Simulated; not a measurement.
# C₂H₆AlN: one molecule under many settings

Aim: run C₂H₆AlN under a spread of inputs, and see what each costs and gives.

Computed with an electronic-structure code, Gaussian basis. Level: the settings change from run to run.

## (1) The geometry

An earlier PBE0-D4 in a triple-zeta def2 set relaxation fixed the geometry.

10 atoms, charge 0, spin multiplicity 1.

Atoms are counted from 1 here; the program's logs count them from 0.

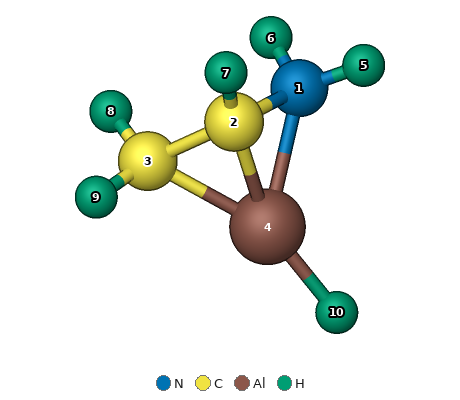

The geometry (nitrogen blue, carbon yellow, aluminium brown, hydrogen teal); atoms are numbered from 1 in the order of the file.

As a file:

```xyz
10

N    -0.9215    0.7122   -0.2124
C     0.4115    0.5183    0.4623
C     0.5030   -1.0121    0.5725
Al    0.4328   -0.3220   -1.2326
H    -1.1052    1.6796   -0.4448
H    -1.7237    0.3239    0.2842
H     0.6035    1.1735    1.3075
H    -0.3016   -1.5253    1.1155
H     1.4768   -1.3433    0.9319
H     0.7077   -0.2559   -2.7812
```

## (2) PBEsol/x2c-TZVPPall

File in.yaml:

```yaml
crystal:
  periodic: [false, false, false]
  atoms:
    - {symbol: N, position_ang: [-0.921486, 0.712204, -0.212404]}
    - {symbol: C, position_ang: [0.411457, 0.518297, 0.462328]}
    - {symbol: C, position_ang: [0.503040, -1.012056, 0.572535]}
    - {symbol: Al, position_ang: [0.432805, -0.322019, -1.232581]}
    - {symbol: H, position_ang: [-1.105156, 1.679600, -0.444785]}
    - {symbol: H, position_ang: [-1.723739, 0.323854, 0.284153]}
    - {symbol: H, position_ang: [0.603479, 1.173487, 1.307484]}
    - {symbol: H, position_ang: [-0.301643, -1.525312, 1.115490]}
    - {symbol: H, position_ang: [1.476763, -1.343280, 0.931939]}
    - {symbol: H, position_ang: [0.707679, -0.255873, -2.781159]}
basis:
  gaussian: {orbitals: x2c-TZVPPall}
hamiltonian: {xc: {name: PBEsol}}
```

Run with:

```sh
$ dft run in.yaml --threads 2 --pin off --events-out ev --progress --plain --max-ram 4352MiB
```

What it wrote:

```text
Functional definition: PBEsol
  name "PBEsol"
  cite "Perdew et al., Phys. Rev. Lett. 100, 136406 (2008) doi:10.1103/PhysRevLett.100.136406"
  cite "Perdew, Burke & Ernzerhof, Phys. Rev. Lett. 77, 3865 (1996) doi:10.1103/PhysRevLett.77.3865"
  parent pbesol
  exchange = pbesol_x
  correlation = pbesol_c
1136 factors; their error is unknown
mean field evaluation 1: about -10216.2316 eV, gradient 9.0e1 eV
mean field evaluation 2: about -10107.2454 eV, gradient 2.0e2 eV
mean field evaluation 4: about -10234.1643 eV, gradient 2.1e1 eV
mean field evaluation 8: about -10235.4223 eV, gradient 2.1e-1 eV
mean field evaluation 16: about -10235.3994 eV, gradient 4.5e-4 eV
mean field -10235.39940425 eV, -376.1439903031 hartree, gradient 3.3e-5 eV, S^2 0.000000; 0 other end points of the search recorded, 0 dependent functions left out
reference -10235.39944981 eV, -376.1439919776 hartree; 19, 19 occupied and 200, 200 virtual orbitals, 1136 factors
Total energy: -10235.39944981 eV, -376.1439919776 hartree
Relativity: scalar
```

Wall time 2.2 s (2 threads of AMD EPYC 7B13, shared host).

## (3) r2SCAN50/aug-cc-pVDZ

Options: a grid of angular degree 47, finite nuclei, relativity set to none.

in.yaml: that of step 2 with these lines changed.

```diff
@@ -14,3 +14,4 @@
 basis:
-  gaussian: {orbitals: x2c-TZVPPall}
-hamiltonian: {xc: {name: PBEsol}}
+  gaussian: {orbitals: aug-cc-pVDZ, final_grid: {core_spheres: 20, valence_spheres: 16, degree: 47}, nuclear_model: gaussian}
+hamiltonian: {xc: {name: r2SCAN50}, pseudopotentials: {relativity: none}}
+output: {forces: true}
```

The command is unchanged.

What it wrote:

```text
Functional definition: r2SCAN50
  name "r2SCAN50"
  cite "Bursch, Neugebauer, Ehlert & Grimme, J. Chem. Phys. 156, 134105 (2022) doi:10.1063/5.0086040"
  cite "Furness, Kaplan, Ning, Perdew & Sun, J. Phys. Chem. Lett. 11, 8208 (2020) doi:10.1021/acs.jpclett.0c02405"
  cite "Furness, Kaplan, Ning, Perdew & Sun, J. Phys. Chem. Lett. 11, 9248 (2020) doi:10.1021/acs.jpclett.0c03077"
  parent r2scan
  parameter a = 0.5
  parameter k0 = 0.174
  parameter k1 = 0.065
  parameter a1 = 4.9479
  exchange = (1 - a)*r2scan_x(k0 = k0, k1 = k1, a1 = a1) + a*exact_x
  correlation = r2scan_c
1481 factors; integrals over basis functions are off by at most 7.7e-4 eV
mean field evaluation 1: about -10243.4402 eV, gradient 6.3e1 eV
mean field evaluation 2: about -10238.0621 eV, gradient 7.6e1 eV
mean field evaluation 4: about -10253.5221 eV, gradient 3.1e0 eV
mean field evaluation 8: about -10253.5560 eV, gradient 1.6e-1 eV
mean field evaluation 16: about -10253.5561 eV, gradient 2.9e-5 eV
mean field -10253.55605796 eV, -376.8112350201 hartree, gradient 2.9e-5 eV, S^2 0.000000; 0 other end points of the search recorded, 0 dependent functions left out
the calculation of the forces begins
reference -10253.55607628 eV, -376.8112356932 hartree; 19, 19 occupied and 131, 131 virtual orbitals, 1481 factors
Total energy: -10253.55607628 eV, -376.8112356932 hartree
Atom 0 at    -0.921486     0.712204    -0.212404 Å, force    -0.251467     0.138018     0.217017 eV/Å
Atom 1 at     0.411457     0.518297     0.462328 Å, force    -0.028343     0.004888     0.029094 eV/Å
Atom 2 at     0.503040    -1.012056     0.572535 Å, force    -0.076063     0.034859     0.052666 eV/Å
Atom 3 at     0.432805    -0.322019    -1.232581 Å, force     0.112765    -0.052951    -0.249588 eV/Å
Atom 4 at    -1.105156     1.679600    -0.444785 Å, force     0.045568    -0.305229     0.093994 eV/Å
Atom 5 at    -1.723739     0.323854     0.284153 Å, force     0.269134     0.147002    -0.152113 eV/Å
Atom 6 at     0.603479     1.173487     1.307484 Å, force    -0.042235    -0.039195    -0.048923 eV/Å
Atom 7 at    -0.301643    -1.525312     1.115490 Å, force     0.042279     0.045120    -0.042648 eV/Å
Atom 8 at     1.476763    -1.343280     0.931939 Å, force    -0.047275     0.039911    -0.017730 eV/Å
Atom 9 at     0.707679    -0.255873    -2.781159 Å, force    -0.024363    -0.012423     0.118230 eV/Å
Dipole moment:    -0.421019     0.240529    -0.032033 e Å
```

Wall time 6.5 s (2 threads of AMD EPYC 7B13, shared host); peak memory 0.43 GiB.

Largest force 0.360 eV/Å, dipole 2.33 D.

## (4) CCSD(T)/def2-mTZVP

This run has unrestricted orbitals, finite nuclei, a point charge of 2.00 e beside it.

in.yaml: that of step 3 with these lines changed.

```diff
@@ -14,4 +14,5 @@
 basis:
-  gaussian: {orbitals: aug-cc-pVDZ, final_grid: {core_spheres: 20, valence_spheres: 16, degree: 47}, nuclear_model: gaussian}
-hamiltonian: {xc: {name: r2SCAN50}, pseudopotentials: {relativity: none}}
-output: {forces: true}
+  gaussian: {orbitals: def2-mTZVP, nuclear_model: gaussian, point_charges: [{charge: 2.00, position_ang: [4.100, 0.954, -0.468]}]}
+magnetization: {spin_polarized: true, initial_magnetization: 0}
+hamiltonian: {xc: {name: HF}}
+correlation: {method: ccsd_t}
```

The command is unchanged.

What it wrote:

```text
Functional definition: HF
  name "HF"
  cite "Fock, Z. Phys. 61, 126 (1930) doi:10.1007/BF01340294"
  parent pbe
  exchange = exact_x
  correlation = 0
918 factors; integrals over basis functions are off by at most 9.8e-4 eV
mean field evaluation 1: about -10215.6381 eV, gradient 3.0e1 eV
mean field evaluation 2: about -10215.8358 eV, gradient 3.0e1 eV
mean field evaluation 4: about -10220.6884 eV, gradient 2.9e0 eV
mean field evaluation 8: about -10220.7729 eV, gradient 2.4e-1 eV
mean field evaluation 16: about -10220.7746 eV, gradient 2.7e-6 eV
mean field evaluation 32: about -10220.7781 eV, gradient 1.2e-4 eV
mean field evaluation 64: about -10220.7717 eV, gradient 1.9e-1 eV
mean field evaluation 96: about -10218.7819 eV, gradient 7.6e-2 eV
mean field evaluation 128: about -10217.8858 eV, gradient 2.4e0 eV
mean field evaluation 160: about -10217.8051 eV, gradient 5.0e0 eV
mean field evaluation 192: about -10218.7822 eV, gradient 1.4e-3 eV
mean field -10220.77805457 eV, -375.6066656134 hartree, gradient 5.1e-6 eV, S^2 0.097580; 6 other end points of the search recorded, 0 dependent functions left out
determinant -10220.77805457 eV, -375.6066656134 hartree, with singles and doubles -10235.61577102 eV, -376.1519416356 hartree
determinant -10218.78224574 eV, -375.5333209917 hartree, with singles and doubles -10233.06826059 eV, -376.0583223540 hartree
determinant -10220.77462863 eV, -375.6065397121 hartree, with singles and doubles -10235.62979013 eV, -376.1524568282 hartree
determinant -10220.77805457 eV, -375.6066656134 hartree, with singles and doubles -10235.61196595 eV, -376.1518018017 hartree
determinant -10220.77462863 eV, -375.6065397121 hartree, with singles and doubles -10235.61624890 eV, -376.1519591973 hartree
8 core orbitals not correlated: weight in the atoms' cores, before any rotation towards them, 1.000 or more for the frozen orbitals, at most 0.000 for the correlated occupied ones
reference -10220.77462863 eV, -375.6065397121 hartree; 11, 11 occupied and 78, 78 virtual orbitals, 918 factors
second order -13.87683809 eV of doubles, -0.00000000 eV of singles
cycle   1  -14.84162202 eV  change   -1.7e-6 eV  update   1.7e-6
perturbative correction -0.58374609 eV, -0.0214522732 hartree
Total energy: -10236.19999674 eV, -376.1734115347 hartree
```

Wall time 34 s (2 threads of AMD EPYC 7B13, shared host); peak memory 0.75 GiB.

⟨S²⟩ 0.000, T1 0.015.

## (5) B2PLYP/6-31G*

Set apart from the defaults: charge +1, multiplicity 2, high accuracy.

in.yaml: that of step 4 with these lines changed.

```diff
@@ -14,5 +14,6 @@
 basis:
-  gaussian: {orbitals: def2-mTZVP, nuclear_model: gaussian, point_charges: [{charge: 2.00, position_ang: [4.100, 0.954, -0.468]}]}
-magnetization: {spin_polarized: true, initial_magnetization: 0}
-hamiltonian: {xc: {name: HF}}
-correlation: {method: ccsd_t}
+  gaussian: {orbitals: "6-31G*"}
+total_charge: 1
+magnetization: {spin_polarized: true, initial_magnetization: 1}
+hamiltonian: {xc: {name: B2PLYP}}
+accuracy: high
```

Same command.

What it wrote:

```text
Functional definition: B2PLYP
  name "B2PLYP"
  cite "Grimme, J. Chem. Phys. 124, 034108 (2006) doi:10.1063/1.2148954"
  cite "Becke, Phys. Rev. A 38, 3098 (1988) doi:10.1103/PhysRevA.38.3098"
  cite "Lee, Yang & Parr, Phys. Rev. B 37, 785 (1988) doi:10.1103/PhysRevB.37.785"
  parameter a = 0.53
  parameter c = 0.27
  exchange = (1 - a)*b88_x + a*exact_x
  correlation = (1 - c)*lyp_c + c*(mp2_os + mp2_ss)
1826 factors; integrals over basis functions are off by at most 3.8e-9 eV
mean field evaluation 1: about -10228.4759 eV, gradient 4.4e1 eV
mean field evaluation 2: about -10228.5166 eV, gradient 4.4e1 eV
mean field evaluation 4: about -10237.1265 eV, gradient 2.8e0 eV
mean field evaluation 8: about -10237.1861 eV, gradient 3.8e-1 eV
mean field evaluation 16: about -10237.1963 eV, gradient 5.6e-3 eV
mean field evaluation 32: about -10237.1963 eV, gradient 9.5e-8 eV
mean field -10237.19629131 eV, -376.2100246847 hartree, gradient 3.2e-8 eV, S^2 0.758335; 2 other end points of the search recorded, 0 dependent functions left out
8 core orbitals not correlated: weight in the atoms' cores, before any rotation towards them, 1.000 or more for the frozen orbitals, at most 0.000 for the correlated occupied ones
reference -10237.19631638 eV, -376.2100256059 hartree; 11, 10 occupied and 57, 58 virtual orbitals, 1826 factors
second order -15.42420436 eV of doubles, -0.00000000 eV of singles
Total energy: -10241.36085155 eV, -376.3630694509 hartree
```

Wall time 7 s (2 threads of AMD EPYC 7B13, shared host).

⟨S²⟩ 0.758.

## (6) SPW92/def2-SVPD

Set apart from the defaults: atoms shaken by 0.15 Å, a point charge of 1.00 e beside it, relativity set to none, high accuracy.

File in.yaml:

```yaml
crystal:
  periodic: [false, false, false]
  atoms:
    - {symbol: N, position_ang: [-0.906082, 0.794823, -0.364539]}
    - {symbol: C, position_ang: [0.295019, 0.597355, 0.555106]}
    - {symbol: C, position_ang: [0.512464, -0.899202, 0.662510]}
    - {symbol: Al, position_ang: [0.169960, -0.359578, -1.286857]}
    - {symbol: H, position_ang: [-1.106458, 1.714535, -0.554037]}
    - {symbol: H, position_ang: [-1.743446, 0.125461, 0.281611]}
    - {symbol: H, position_ang: [0.631910, 1.354161, 1.099603]}
    - {symbol: H, position_ang: [-0.406902, -1.435975, 0.924994]}
    - {symbol: H, position_ang: [1.192732, -1.446944, 0.703167]}
    - {symbol: H, position_ang: [0.663315, -0.201586, -2.611932]}
basis:
  gaussian: {orbitals: def2-SVPD, point_charges: [{charge: 1.00, position_ang: [5.187, -0.508, 0.057]}]}
hamiltonian: {xc: {name: SPW92}, pseudopotentials: {relativity: none}}
accuracy: high
```

Launched as before.

What it wrote:

```text
Functional definition: SPW92
  name "SPW92"
  cite "Dirac, Proc. Camb. Phil. Soc. 26, 376 (1930) doi:10.1017/S0305004100016108"
  cite "Slater, Phys. Rev. 81, 385 (1951) doi:10.1103/PhysRev.81.385"
  cite "Perdew & Wang, Phys. Rev. B 45, 13244 (1992) doi:10.1103/PhysRevB.45.13244"
  exchange = slater_x
  correlation = pw_c
2684 factors; integrals over basis functions are off by at most 3.6e-9 eV
mean field evaluation 1: about -10168.3089 eV, gradient 8.5e1 eV
mean field evaluation 2: about -10024.1188 eV, gradient 2.1e2 eV
mean field evaluation 4: about -10181.6040 eV, gradient 4.4e1 eV
mean field evaluation 8: about -10188.1713 eV, gradient 4.1e-1 eV
mean field evaluation 16: about -10188.1694 eV, gradient 5.8e-5 eV
mean field -10188.16939397 eV, -374.4083194391 hartree, gradient 4.3e-8 eV, S^2 0.000000; 0 other end points of the search recorded, 0 dependent functions left out
reference -10188.16939946 eV, -374.4083196410 hartree; 19, 19 occupied and 113, 113 virtual orbitals, 2684 factors
Total energy: -10188.16939946 eV, -374.4083196410 hartree
```

Run time: 3.9 s. Hardware: 2 threads of AMD EPYC 7B13, shared host; peak memory 0.45 GiB.

## (7) wB97X/pcseg-2

This run has atoms shaken by 0.03 Å, the search for lower states set to off.

File in.yaml:

```yaml
crystal:
  periodic: [false, false, false]
  atoms:
    - {symbol: N, position_ang: [-0.918809, 0.705592, -0.248755]}
    - {symbol: C, position_ang: [0.375220, 0.542675, 0.451874]}
    - {symbol: C, position_ang: [0.480567, -0.995855, 0.531969]}
    - {symbol: Al, position_ang: [0.419433, -0.332910, -1.298392]}
    - {symbol: H, position_ang: [-1.109546, 1.672970, -0.460371]}
    - {symbol: H, position_ang: [-1.708505, 0.375509, 0.331374]}
    - {symbol: H, position_ang: [0.598203, 1.191382, 1.302321]}
    - {symbol: H, position_ang: [-0.335141, -1.520056, 1.147903]}
    - {symbol: H, position_ang: [1.459527, -1.405376, 0.899922]}
    - {symbol: H, position_ang: [0.712018, -0.251224, -2.796379]}
basis:
  gaussian: {orbitals: pcseg-2}
hamiltonian: {xc: {name: wB97X}}
scf: {lower_state_search: off}
output: {forces: true}
```

The command is unchanged.

What it wrote:

```text
Functional definition: wB97X
  name "wB97X"
  cite "Chai & Head-Gordon, J. Chem. Phys. 128, 084106 (2008) doi:10.1063/1.2834918"
  cite "Becke, J. Chem. Phys. 107, 8554 (1997) doi:10.1063/1.475007"
  parameter omega = 0.3/bohr
  parameter cx = 0.157706
  parameter cx1 = 0.726479
  parameter cx2 = 1.04760
  parameter cx3 = -5.70635
  parameter cx4 = 13.2794
  parameter css1 = -4.33879
  parameter css2 = 18.2308
  parameter css3 = -31.7430
  parameter css4 = 17.2901
  parameter cos1 = 2.37031
  parameter cos2 = -11.3995
  parameter cos3 = 6.58405
  parameter cos4 = -3.78132
  # The coefficients of nought are those of the uniform gas.
  exchange = spin_sum(e_x_unif_sr(omega)*poly(b97_u_x, 1 - cx, cx1, cx2, cx3, cx4)) + cx*exact_x_sr(omega)
      + exact_x_lr(omega)
  correlation = spin_sum(e_c_pw_same_spin*poly(b97_u_same, 1, css1, css2, css3, css4))
      + integral(e_c_pw_opposite_spin*poly(b97_u_opposite, 1, cos1, cos2, cos3, cos4))
these checks for a lower state are left out or cut short: stability, starts, cluster_reference, orbital_swaps, neighbouring_geometries, increment
1047 factors; their error is unknown
279 factors; integrals over basis functions are off by at most 1.2e-5 eV
mean field evaluation 1: about -10248.8730 eV, gradient 6.0e1 eV
mean field evaluation 2: about -10248.9155 eV, gradient 6.1e1 eV
mean field evaluation 4: about -10257.5458 eV, gradient 1.6e0 eV
mean field evaluation 8: about -10257.5545 eV, gradient 3.5e-2 eV
mean field evaluation 16: about -10257.5490 eV, gradient 2.3e-4 eV
mean field -10257.54903309 eV, -376.9579741496 hartree, gradient 4.2e-6 eV, S^2 0.000000; 0 other end points of the search recorded, 0 dependent functions left out
the calculation of the forces begins
reference -10257.54898850 eV, -376.9579725109 hartree; 19, 19 occupied and 189, 189 virtual orbitals, 1047 factors
Total energy: -10257.54898850 eV, -376.9579725109 hartree
Atom 0 at    -0.918809     0.705592    -0.248755 Å, force    -1.202016     0.342425     0.736053 eV/Å
Atom 1 at     0.375220     0.542675     0.451874 Å, force     1.239376    -0.711097    -0.823226 eV/Å
Atom 2 at     0.480567    -0.995855     0.531969 Å, force    -0.048808    -1.146073     1.064363 eV/Å
Atom 3 at     0.419433    -0.332910    -1.298392 Å, force    -0.148902     0.323528     1.919812 eV/Å
Atom 4 at    -1.109546     1.672970    -0.460371 Å, force     0.036479     0.127315    -0.164220 eV/Å
Atom 5 at    -1.708505     0.375509     0.331374 Å, force     0.281670    -0.066895    -0.620717 eV/Å
Atom 6 at     0.598203     1.191382     1.302321 Å, force    -0.246043    -0.145250    -0.268659 eV/Å
Atom 7 at    -0.335141    -1.520056     1.147903 Å, force     0.822860     0.609106    -0.926601 eV/Å
Atom 8 at     1.459527    -1.405376     0.899922 Å, force    -0.806417     0.669431    -0.362134 eV/Å
Atom 9 at     0.712018    -0.251224    -2.796379 Å, force     0.071801    -0.002489    -0.554670 eV/Å
Dipole moment:    -0.418272     0.244766    -0.087499 e Å
Checks for a lower state left out: stability, starts, cluster_reference, orbital_swaps, neighbouring_geometries, increment
```

It took 6 s on 2 threads of AMD EPYC 7B13, shared host; peak memory 0.51 GiB.

Largest force 1.953 eV/Å, dipole 2.37 D.

## (8) wB97X-V/6-31G*

Options: charge +1, multiplicity 2, density fitting with cc-pVTZ-jkfit, the search for lower states set to full.

File in.yaml:

```yaml
crystal:
  periodic: [false, false, false]
  atoms:
    - {symbol: N, position_ang: [-0.921486, 0.712204, -0.212404]}
    - {symbol: C, position_ang: [0.411457, 0.518297, 0.462328]}
    - {symbol: C, position_ang: [0.503040, -1.012056, 0.572535]}
    - {symbol: Al, position_ang: [0.432805, -0.322019, -1.232581]}
    - {symbol: H, position_ang: [-1.105156, 1.679600, -0.444785]}
    - {symbol: H, position_ang: [-1.723739, 0.323854, 0.284153]}
    - {symbol: H, position_ang: [0.603479, 1.173487, 1.307484]}
    - {symbol: H, position_ang: [-0.301643, -1.525312, 1.115490]}
    - {symbol: H, position_ang: [1.476763, -1.343280, 0.931939]}
    - {symbol: H, position_ang: [0.707679, -0.255873, -2.781159]}
basis:
  gaussian: {orbitals: "6-31G*", fitting: {mean_field: cc-pVTZ-jkfit}}
total_charge: 1
magnetization: {spin_polarized: true, initial_magnetization: 1}
hamiltonian: {xc: {name: wB97X-V}}
scf: {lower_state_search: full}
output: {forces: true}
```

Launched as before.

What it wrote:

```text
Functional definition: wB97X-V
  name "wB97X-V"
  cite "Mardirossian & Head-Gordon, Phys. Chem. Chem. Phys. 16, 9904 (2014) doi:10.1039/C3CP54374A"
  cite "Becke, J. Chem. Phys. 107, 8554 (1997) doi:10.1063/1.475007"
  cite "Vydrov & Van Voorhis, J. Chem. Phys. 133, 244103 (2010) doi:10.1063/1.3521275"
  parameter omega = 0.3/bohr
  parameter cx = 0.167
  parameter cx1 = 0.603
  parameter cx2 = 1.194
  parameter css0 = 0.556
  parameter css1 = -0.257
  parameter cos0 = 1.219
  parameter cos1 = -1.850
  parameter b = 6.0
  parameter c = 0.01
  exchange = spin_sum(e_x_unif_sr(omega)*poly(b97_u_x, 1 - cx, cx1, cx2)) + cx*exact_x_sr(omega) + exact_x_lr(omega)
  correlation = spin_sum(e_c_pw_same_spin*poly(b97_u_same, css0, css1))
      + integral(e_c_pw_opposite_spin*poly(b97_u_opposite, cos0, cos1)) + vv10(b, c)
538 factors; integrals over basis functions are off by at most 1.3e-1 eV
538 factors; integrals over basis functions are off by at most 5.0e-7 eV
mean field evaluation 1: about -10239.2904 eV, gradient 4.1e1 eV
mean field evaluation 2: about -10239.2921 eV, gradient 4.1e1 eV
mean field evaluation 4: about -10246.7820 eV, gradient 2.8e0 eV
mean field evaluation 8: about -10246.8316 eV, gradient 2.6e-1 eV
mean field evaluation 16: about -10246.8352 eV, gradient 1.8e-3 eV
mean field evaluation 32: about -10246.7464 eV, gradient 1.1e0 eV
mean field evaluation 64: about -10246.8352 eV, gradient 2.5e-3 eV
mean field -10246.83522832 eV, -376.5642490863 hartree, gradient 6.8e-5 eV, S^2 0.754649; 3 other end points of the search recorded, 0 dependent functions left out
the calculation of the forces begins
reference -10246.83522653 eV, -376.5642490205 hartree; 19, 18 occupied and 57, 58 virtual orbitals, 538 factors
Total energy: -10246.83522653 eV, -376.5642490205 hartree
Atom 0 at    -0.921486     0.712204    -0.212404 Å, force     1.249952     0.566239    -0.305332 eV/Å
Atom 1 at     0.411457     0.518297     0.462328 Å, force    -2.614661    -1.788121     3.554005 eV/Å
Atom 2 at     0.503040    -1.012056     0.572535 Å, force     1.554528     1.861588     0.773546 eV/Å
Atom 3 at     0.432805    -0.322019    -1.232581 Å, force    -0.596926    -1.344571    -3.459655 eV/Å
Atom 4 at    -1.105156     1.679600    -0.444785 Å, force    -0.217304     0.433990    -0.077953 eV/Å
Atom 5 at    -1.723739     0.323854     0.284153 Å, force    -0.043562    -0.276161     0.087410 eV/Å
Atom 6 at     0.603479     1.173487     1.307484 Å, force     0.998158     0.566701    -0.379187 eV/Å
Atom 7 at    -0.301643    -1.525312     1.115490 Å, force    -0.434147    -0.064785    -0.683527 eV/Å
Atom 8 at     1.476763    -1.343280     0.931939 Å, force     0.074225     0.018551     0.191731 eV/Å
Atom 9 at     0.707679    -0.255873    -2.781159 Å, force     0.029738     0.026570     0.298963 eV/Å
Dipole moment:    -0.256174     0.235212     0.134070 e Å
```

Run time: 14 s. Hardware: 2 threads of AMD EPYC 7B13, shared host.

Largest force 4.761 eV/Å, ⟨S²⟩ 0.755.

(Continued in part 2 of 2.)
